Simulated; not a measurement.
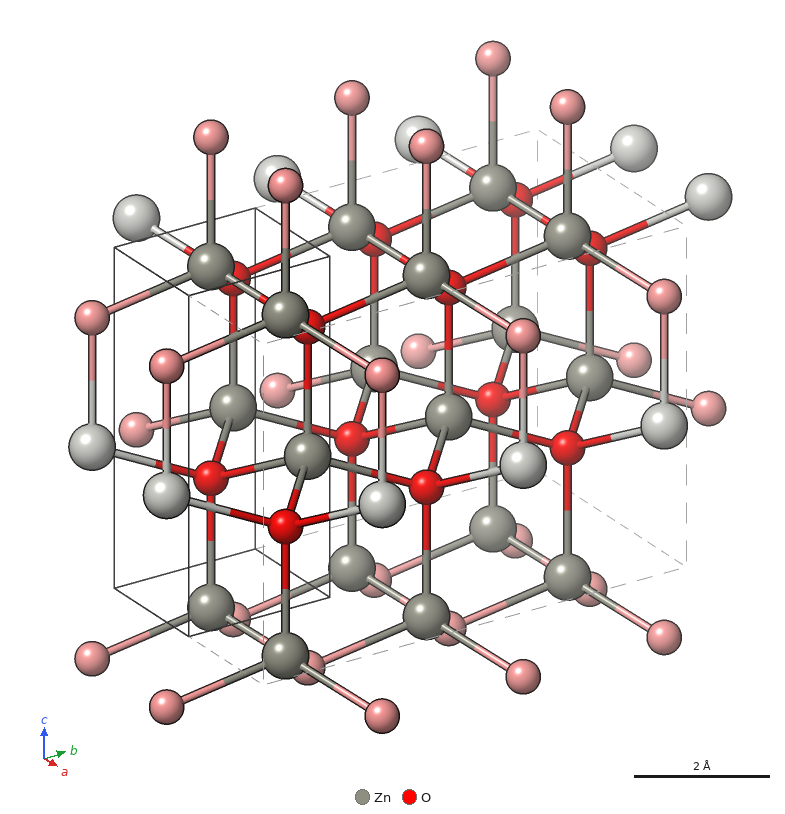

This ball-and-stick model is shown slightly off an axis. One conventional unit cell is drawn solid; the view covers 2×3×1 cells. Outside the box, the atoms bonded to those within are drawn, in fainter colours. Cell: a = 3.249 Å, b = 3.249 Å, c = 5.206 Å, α = 90.00°, β = 90.00°, γ = 120.00°.

State composition, symmetry and coordination.

The stoichiometry is ZnO. Space group P6_3mc (No. 186), lattice primitive hexagonal. Among the common structure types it is wurtzite. The cell holds 4 atoms (2 Zn, 2 O), Z = 2. The coordination shell of Zn holds four O in a tetrahedral arrangement at about 2.0 Å. O is linked to four Zn in a tetrahedral arrangement at about 2.0 Å. The bonds build a three-dimensional framework.

Starting structure: a measured structure from the Crystallography Open Database. Earlier steps of the study may have refined or changed the cell and positions. The program was used for an electronic-structure calculation on it.

The r2SCAN single point behind this (4 atoms in its input) took 25 s on one thread of Arm Neoverse V1, with a peak memory of 0.47 GiB. The command was `dft run input.yaml --threads 1 --pin off --max-ram 2560MiB --backend cpu --events-out ev --progress --plain --runs-dir out`. The host was shared, and the program was a development build.
